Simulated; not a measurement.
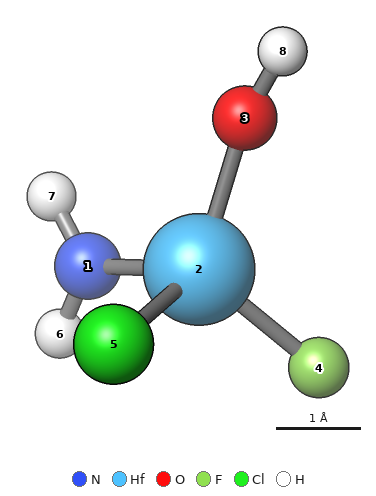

Fig. 1: The input geometry (ball-and-stick view, seen at a tilt; atoms are numbered from 1 in the order of the input). Sticks mark near contacts. Bond lengths as drawn: Cl–Hf 2.37 Å, F–Hf 1.91 Å, Hf–N 2.02 Å, Hf–O 1.91 Å, H–N 1.01 Å and H–O 0.95 Å.

## Run report: HfNH3ClOF, molecular dynamics (part 1 of 2)

System: HfNH3ClOF, SMILES [NH2][Hf]([OH])([F])[Cl].
Method: RKS revPBE/def2-SVP.

The geometry comes from this level: PBE0-D4/def2-TZVP. Figures and captions count atoms from 1; the log counts them from 0 in places.

## The input
```yaml
crystal:
  periodic: [false, false, false]
  atoms:
    - {symbol: N, position_ang: [1.389114, 0.587056, 0.106761]}
    - {symbol: Hf, position_ang: [-0.406091, -0.157910, -0.431980]}
    - {symbol: O, position_ang: [-1.203747, -0.818067, 1.167681]}
    - {symbol: F, position_ang: [-0.118273, -1.501794, -1.759311]}
    - {symbol: Cl, position_ang: [-1.730386, 1.543098, -1.417431]}
    - {symbol: H, position_ang: [2.133859, 0.842004, -0.527264]}
    - {symbol: H, position_ang: [1.691139, 0.762635, 1.054399]}
    - {symbol: H, position_ang: [-1.755615, -1.257023, 1.807143]}
basis:
  gaussian: {orbitals: def2-SVP}
hamiltonian: {xc: {name: revPBE}}
md: {timestep: 2 fs, n_steps: 50, ensemble: nve, temperature: 1000, initial_velocities: maxwell_boltzmann, seed: 97}
```

Hardware: 4 threads of Arm Neoverse V1, 23 GiB of memory available, shared host.

Run as:
```bash
dft run in.yaml --threads 4 --pin off --events-out ev --progress --plain --max-ram 10444MiB
```

## The program's output
```
Functional definition: revPBE
  name "revPBE"
  cite "Zhang & Yang, Phys. Rev. Lett. 80, 890 (1998) doi:10.1103/PhysRevLett.80.890"
  cite "Perdew, Burke & Ernzerhof, Phys. Rev. Lett. 77, 3865 (1996) doi:10.1103/PhysRevLett.77.3865"
  parameter kappa = 1.245
  parameter beta = 0.06672455060314922
  exchange = pbe_x(kappa = kappa, mu = beta*pi^2/3)
  correlation = pbe_c(beta = beta)
1146 factors; their error is unknown
mean field evaluation 1: about -20112.0909 eV, gradient 9.2e1 eV
mean field evaluation 2: about -19982.5262 eV, gradient 2.5e2 eV
mean field evaluation 4: about -20127.0144 eV, gradient 2.1e1 eV
mean field evaluation 8: about -20127.9648 eV, gradient 2.1e-1 eV
mean field evaluation 16: about -20127.8779 eV, gradient 2.0e-3 eV
mean field -20127.87789551 eV, -739.6858694943 hartree, gradient 2.9e-5 eV, S^2 0.000000; 0 other end points of the search recorded, 0 dependent functions left out
the calculation of the forces begins
reference -20127.87799115 eV, -739.6858730089 hartree; 28, 28 occupied and 79, 79 virtual orbitals, 1146 factors
md step     0: t =     0.00 fs  T =  1000.0 K  F+E_penalty+E_count = -20127.87789551 eV  E_kin = 0.775560 eV  conserved = -20127.10233552 eV  (29 SCF iters)
these checks for a lower state are left out or cut short: starts, cluster_reference, orbital_swaps, neighbouring_geometries, increment
1146 factors; their error is unknown
mean field -20127.73602083 eV, -739.6806556961 hartree, gradient 1.3e-5 eV, S^2 0.000000; 0 other end points of the search recorded, 0 dependent functions left out
the calculation of the forces begins
reference -20127.73611621 eV, -739.6806592013 hartree; 28, 28 occupied and 79, 79 virtual orbitals, 1146 factors
md step     1: t =     2.00 fs  T =   899.1 K  F+E_penalty+E_count = -20127.73602083 eV  E_kin = 0.697334 eV  conserved = -20127.03868640 eV  (36 SCF iters)
[... from here on the SCF iterations and repeated set-up lines of each step are left out, up to the last step ...]
md step     2: t =     4.00 fs  T =   873.7 K  F+E_penalty+E_count = -20127.72604627 eV  E_kin = 0.677599 eV  conserved = -20127.04844685 eV  (36 SCF iters)
md step     3: t =     6.00 fs  T =   847.5 K  F+E_penalty+E_count = -20127.73009310 eV  E_kin = 0.657304 eV  conserved = -20127.07278884 eV  (35 SCF iters)
md step     4: t =     8.00 fs  T =   789.8 K  F+E_penalty+E_count = -20127.64718918 eV  E_kin = 0.612551 eV  conserved = -20127.03463795 eV  (37 SCF iters)
md step     5: t =    10.00 fs  T =   794.8 K  F+E_penalty+E_count = -20127.65737290 eV  E_kin = 0.616426 eV  conserved = -20127.04094734 eV  (30 SCF iters)
md step     6: t =    12.00 fs  T =   647.2 K  F+E_penalty+E_count = -20127.52085690 eV  E_kin = 0.501924 eV  conserved = -20127.01893337 eV  (30 SCF iters)
md step     7: t =    14.00 fs  T =   694.1 K  F+E_penalty+E_count = -20127.58682311 eV  E_kin = 0.538294 eV  conserved = -20127.04852924 eV  (30 SCF iters)
md step     8: t =    16.00 fs  T =   582.7 K  F+E_penalty+E_count = -20127.45344994 eV  E_kin = 0.451893 eV  conserved = -20127.00155668 eV  (37 SCF iters)
md step     9: t =    18.00 fs  T =   621.1 K  F+E_penalty+E_count = -20127.56387650 eV  E_kin = 0.481694 eV  conserved = -20127.08218278 eV  (30 SCF iters)
md step    10: t =    20.00 fs  T =   531.0 K  F+E_penalty+E_count = -20127.46051826 eV  E_kin = 0.411844 eV  conserved = -20127.04867399 eV  (30 SCF iters)
md step    11: t =    22.00 fs  T =   524.2 K  F+E_penalty+E_count = -20127.45992642 eV  E_kin = 0.406528 eV  conserved = -20127.05339816 eV  (30 SCF iters)
md step    12: t =    24.00 fs  T =   497.1 K  F+E_penalty+E_count = -20127.44836588 eV  E_kin = 0.385530 eV  conserved = -20127.06283624 eV  (30 SCF iters)
md step    13: t =    26.00 fs  T =   457.3 K  F+E_penalty+E_count = -20127.41976901 eV  E_kin = 0.354698 eV  conserved = -20127.06507052 eV  (30 SCF iters)
md step    14: t =    28.00 fs  T =   416.2 K  F+E_penalty+E_count = -20127.36189309 eV  E_kin = 0.322758 eV  conserved = -20127.03913477 eV  (31 SCF iters)
md step    15: t =    30.00 fs  T =   375.6 K  F+E_penalty+E_count = -20127.33625528 eV  E_kin = 0.291329 eV  conserved = -20127.04492634 eV  (32 SCF iters)
md step    16: t =    32.00 fs  T =   395.4 K  F+E_penalty+E_count = -20127.35038797 eV  E_kin = 0.306679 eV  conserved = -20127.04370931 eV  (30 SCF iters)
md step    17: t =    34.00 fs  T =   399.8 K  F+E_penalty+E_count = -20127.34544150 eV  E_kin = 0.310038 eV  conserved = -20127.03540316 eV  (30 SCF iters)
md step    18: t =    36.00 fs  T =   375.3 K  F+E_penalty+E_count = -20127.33728580 eV  E_kin = 0.291060 eV  conserved = -20127.04622559 eV  (51 SCF iters)
md step    19: t =    38.00 fs  T =   383.3 K  F+E_penalty+E_count = -20127.36930382 eV  E_kin = 0.297309 eV  conserved = -20127.07199473 eV  (31 SCF iters)
md step    20: t =    40.00 fs  T =   371.7 K  F+E_penalty+E_count = -20127.32767164 eV  E_kin = 0.288282 eV  conserved = -20127.03938931 eV  (29 SCF iters)
md step    21: t =    42.00 fs  T =   437.9 K  F+E_penalty+E_count = -20127.40726044 eV  E_kin = 0.339596 eV  conserved = -20127.06766399 eV  (30 SCF iters)
md step    22: t =    44.00 fs  T =   433.2 K  F+E_penalty+E_count = -20127.40480434 eV  E_kin = 0.336003 eV  conserved = -20127.06880104 eV  (30 SCF iters)
md step    23: t =    46.00 fs  T =   473.3 K  F+E_penalty+E_count = -20127.43717178 eV  E_kin = 0.367107 eV  conserved = -20127.07006500 eV  (29 SCF iters)
md step    24: t =    48.00 fs  T =   468.3 K  F+E_penalty+E_count = -20127.40349689 eV  E_kin = 0.363232 eV  conserved = -20127.04026498 eV  (30 SCF iters)
md step    25: t =    50.00 fs  T =   506.5 K  F+E_penalty+E_count = -20127.45360928 eV  E_kin = 0.392813 eV  conserved = -20127.06079623 eV  (30 SCF iters)
md step    26: t =    52.00 fs  T =   547.3 K  F+E_penalty+E_count = -20127.47383517 eV  E_kin = 0.424486 eV  conserved = -20127.04934921 eV  (31 SCF iters)
md step    27: t =    54.00 fs  T =   557.6 K  F+E_penalty+E_count = -20127.46434658 eV  E_kin = 0.432470 eV  conserved = -20127.03187689 eV  (37 SCF iters)
md step    28: t =    56.00 fs  T =   596.6 K  F+E_penalty+E_count = -20127.51674039 eV  E_kin = 0.462664 eV  conserved = -20127.05407677 eV  (30 SCF iters)
md step    29: t =    58.00 fs  T =   559.5 K  F+E_penalty+E_count = -20127.47322009 eV  E_kin = 0.433894 eV  conserved = -20127.03932600 eV  (30 SCF iters)
md step    30: t =    60.00 fs  T =   596.5 K  F+E_penalty+E_count = -20127.50803917 eV  E_kin = 0.462600 eV  conserved = -20127.04543891 eV  (30 SCF iters)
md step    31: t =    62.00 fs  T =   563.4 K  F+E_penalty+E_count = -20127.49241062 eV  E_kin = 0.436941 eV  conserved = -20127.05546975 eV  (38 SCF iters)
md step    32: t =    64.00 fs  T =   592.6 K  F+E_penalty+E_count = -20127.54114143 eV  E_kin = 0.459604 eV  conserved = -20127.08153701 eV  (30 SCF iters)
md step    33: t =    66.00 fs  T =   545.4 K  F+E_penalty+E_count = -20127.47549136 eV  E_kin = 0.422988 eV  conserved = -20127.05250316 eV  (30 SCF iters)
md step    34: t =    68.00 fs  T =   512.7 K  F+E_penalty+E_count = -20127.45195990 eV  E_kin = 0.397601 eV  conserved = -20127.05435860 eV  (31 SCF iters)
md step    35: t =    70.00 fs  T =   506.1 K  F+E_penalty+E_count = -20127.47997360 eV  E_kin = 0.392520 eV  conserved = -20127.08745334 eV  (38 SCF iters)
md step    36: t =    72.00 fs  T =   402.4 K  F+E_penalty+E_count = -20127.33372033 eV  E_kin = 0.312091 eV  conserved = -20127.02162922 eV  (31 SCF iters)
md step    37: t =    74.00 fs  T =   429.6 K  F+E_penalty+E_count = -20127.38123604 eV  E_kin = 0.333150 eV  conserved = -20127.04808604 eV  (31 SCF iters)
md step    38: t =    76.00 fs  T =   306.1 K  F+E_penalty+E_count = -20127.25505034 eV  E_kin = 0.237391 eV  conserved = -20127.01765907 eV  (30 SCF iters)
md step    39: t =    78.00 fs  T =   399.0 K  F+E_penalty+E_count = -20127.37063456 eV  E_kin = 0.309475 eV  conserved = -20127.06116005 eV  (31 SCF iters)
md step    40: t =    80.00 fs  T =   276.5 K  F+E_penalty+E_count = -20127.21800092 eV  E_kin = 0.214473 eV  conserved = -20127.00352750 eV  (30 SCF iters)
md step    41: t =    82.00 fs  T =   363.4 K  F+E_penalty+E_count = -20127.36787888 eV  E_kin = 0.281868 eV  conserved = -20127.08601109 eV  (31 SCF iters)
md step    42: t =    84.00 fs  T =   291.6 K  F+E_penalty+E_count = -20127.26210343 eV  E_kin = 0.226125 eV  conserved = -20127.03597872 eV  (31 SCF iters)
md step    43: t =    86.00 fs  T =   402.3 K  F+E_penalty+E_count = -20127.37550100 eV  E_kin = 0.312027 eV  conserved = -20127.06347394 eV  (31 SCF iters)
md step    44: t =    88.00 fs  T =   431.7 K  F+E_penalty+E_count = -20127.41196327 eV  E_kin = 0.334834 eV  conserved = -20127.07712947 eV  (31 SCF iters)
md step    45: t =    90.00 fs  T =   472.4 K  F+E_penalty+E_count = -20127.42828649 eV  E_kin = 0.366400 eV  conserved = -20127.06188618 eV  (31 SCF iters)
md step    46: t =    92.00 fs  T =   538.5 K  F+E_penalty+E_count = -20127.46776099 eV  E_kin = 0.417626 eV  conserved = -20127.05013530 eV  (38 SCF iters)
md step    47: t =    94.00 fs  T =   502.1 K  F+E_penalty+E_count = -20127.42591826 eV  E_kin = 0.389429 eV  conserved = -20127.03648898 eV  (32 SCF iters)
md step    48: t =    96.00 fs  T =   649.0 K  F+E_penalty+E_count = -20127.58961526 eV  E_kin = 0.503323 eV  conserved = -20127.08629236 eV  (31 SCF iters)
md step    49: t =    98.00 fs  T =   575.1 K  F+E_penalty+E_count = -20127.42961039 eV  E_kin = 0.446014 eV  conserved = -20126.98359651 eV  (38 SCF iters)
these checks for a lower state are left out or cut short: starts, cluster_reference, orbital_swaps, neighbouring_geometries, increment
1146 factors; their error is unknown
mean field -20127.63226408 eV, -739.6768427057 hartree, gradient 1.1e-5 eV, S^2 0.000000; 0 other end points of the search recorded, 0 dependent functions left out
the calculation of the forces begins
reference -20127.63235950 eV, -739.6768462125 hartree; 28, 28 occupied and 79, 79 virtual orbitals, 1146 factors
1146 factors; their error is unknown
mean field evaluation 416: about -20123.6702 eV, gradient 4.0e1 eV
mean field -20127.63226408 eV, -739.6768427057 hartree, gradient 1.4e-5 eV, S^2 0.000000; 1 other end points of the search recorded, 0 dependent functions left out
the calculation of the forces begins
reference -20127.63235950 eV, -739.6768462125 hartree; 28, 28 occupied and 79, 79 virtual orbitals, 1146 factors
md step    50: t =   100.00 fs  T =   724.5 K  F+E_penalty+E_count = -20127.63226408 eV  E_kin = 0.561897 eV  conserved = -20127.07036736 eV  (51 SCF iters)
```

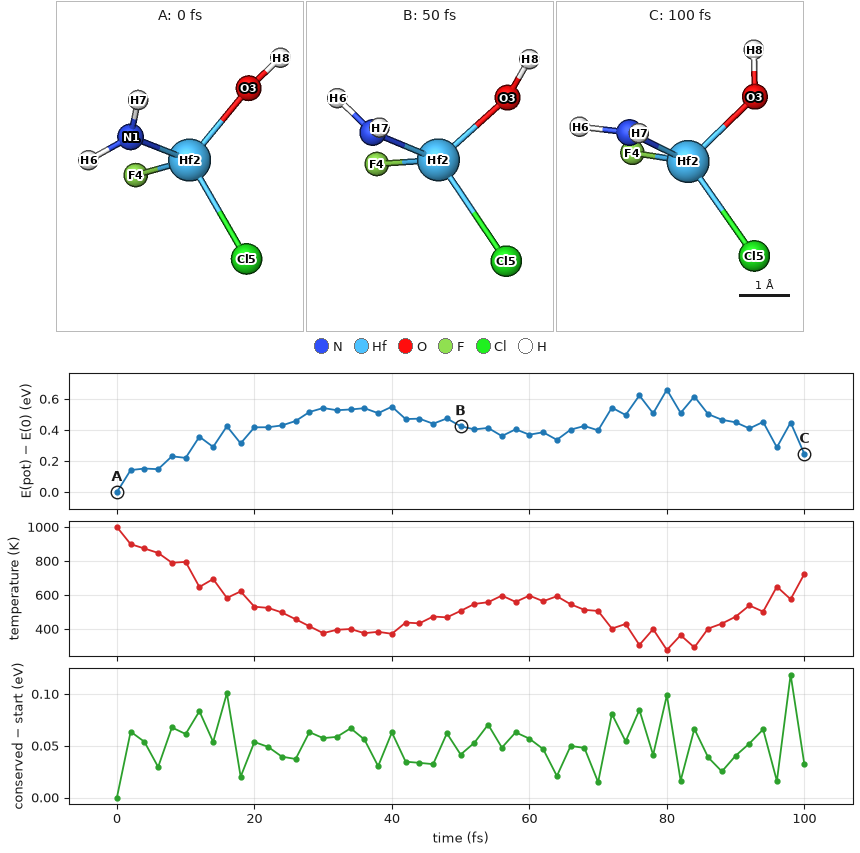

Fig. 2: Frames of the molecular dynamics (ball-and-stick, seen at a tilt) above the curves, on which the letters mark them. The trajectory kept here has 51 frames over 100 fs. The temperature starts at 1000 K, ranges from 277 to 1000 K and averages 494 K over the second half. The potential energy ends 0.246 eV above its first value. The conserved quantity stays within 0.12 eV. After an unweighted best fit of the last frame on the first, the root-mean-square displacement is 0.46 Å, and H6 has moved furthest (0.78 Å).

```
Total energy: -20127.63235950 eV, -739.6768462125 hartree
Atom 0 at     1.391487     0.460665     0.133514 Å, force     1.761496     1.183472     0.478336 eV/Å
Atom 1 at    -0.386992    -0.135385    -0.480236 Å, force    -1.190207    -0.700721    -1.049219 eV/Å
Atom 2 at    -1.382183    -0.773531     1.025965 Å, force    -0.096747    -1.498536     1.686148 eV/Å
Atom 3 at     0.036578    -1.745292    -1.482703 Å, force    -0.054076     0.288414    -0.125487 eV/Å
Atom 4 at    -1.846199     1.604177    -1.261261 Å, force     0.095708     0.131680    -0.215706 eV/Å
Atom 5 at     2.259280     0.046315    -0.256811 Å, force    -0.222011     0.213825     0.312059 eV/Å
Atom 6 at     1.631011     1.341329     0.647132 Å, force    -0.055241    -0.758421    -0.314210 eV/Å
Atom 7 at    -1.249140    -1.537751     1.660509 Å, force    -0.238922     1.140288    -0.771920 eV/Å
Dipole moment:     0.594550    -0.115641     0.374813 e Å
```

## Trajectory as extended XYZ (Å, eV, eV/Å), 25 of the 51 frames kept, from step=0 to step=50
```
8
Properties=species:S:1:pos:R:3:forces:R:3 step=0 time_fs=0.0 energy=-20127.87790 temperature=1000.0
N     1.3891    0.5871    0.1068   -0.3545  -0.1560  -0.0973
Hf   -0.4061   -0.1579   -0.4320   -0.0538   0.1995  -0.0682
O    -1.2037   -0.8181    1.1677    0.1456   0.1053   0.0814
F    -0.1183   -1.5018   -1.7593    0.1300  -0.4801  -0.4882
Cl   -1.7304    1.5431   -1.4174   -0.2442   0.3379  -0.1893
H     2.1339    0.8420   -0.5273    0.5571   0.1937  -0.4307
H     1.6911    0.7626    1.0544    0.2598   0.1499   0.6645
H    -1.7556   -1.2570    1.8071   -0.4399  -0.3502   0.5279
8
Properties=species:S:1:pos:R:3:forces:R:3 step=2 time_fs=4.0 energy=-20127.72605 temperature=873.7
N     1.4165    0.5625    0.1202    2.4589   0.9303  -0.6064
Hf   -0.4030   -0.1647   -0.4318    0.1817   1.5411  -0.0849
O    -1.2135   -0.8061    1.1456   -1.2801  -0.8869   1.8901
F    -0.1005   -1.4903   -1.7378    0.2285  -0.9978  -0.9595
Cl   -1.7670    1.5714   -1.4245    0.1162  -0.1318   0.0715
H     2.2517    0.7376   -0.5747   -1.8704  -0.4552   1.3142
H     1.7839    0.9409    1.0320   -0.5572  -0.4516  -0.7529
H    -1.7904   -1.1857    1.8567    0.7225   0.4519  -0.8721
8
Properties=species:S:1:pos:R:3:forces:R:3 step=4 time_fs=8.0 energy=-20127.64719 temperature=789.8
N     1.4622    0.5461    0.1293   -2.7892  -0.0750   1.9322
Hf   -0.3997   -0.1702   -0.4317    0.3897   2.4477   0.1753
O    -1.2315   -0.7997    1.1367    0.1691   0.0073  -0.0342
F    -0.0809   -1.4867   -1.7240    0.2953  -1.2456  -1.1580
Cl   -1.8030    1.5991   -1.4313    0.4490  -0.5361   0.2943
H     2.1854    0.5769   -0.5040    2.5791  -0.0179  -2.4673
H     1.8099    1.0630    0.9449   -0.3230  -0.1182   0.2092
H    -1.7765   -1.0907    1.8471   -0.7700  -0.4622   1.0484
8
Properties=species:S:1:pos:R:3:forces:R:3 step=6 time_fs=12.0 energy=-20127.52086 temperature=647.2
N     1.4914    0.5278    0.1463    1.0539  -0.4761  -2.3357
Hf   -0.3961   -0.1736   -0.4315    0.4367   2.7156   0.1880
O    -1.2518   -0.7955    1.1324   -1.3743  -0.6836   1.9857
F    -0.0589   -1.4931   -1.7194    0.2798  -1.1841  -1.0517
Cl   -1.8372    1.6246   -1.4368    0.7075  -0.8275   0.4548
H     2.3073    0.4178   -0.6202   -1.9940   0.4336   2.1577
H     1.7966    1.1805    0.8865    0.0338  -0.2736  -0.2442
H    -1.8182   -1.0289    1.9187    0.8566   0.2957  -1.1548
```
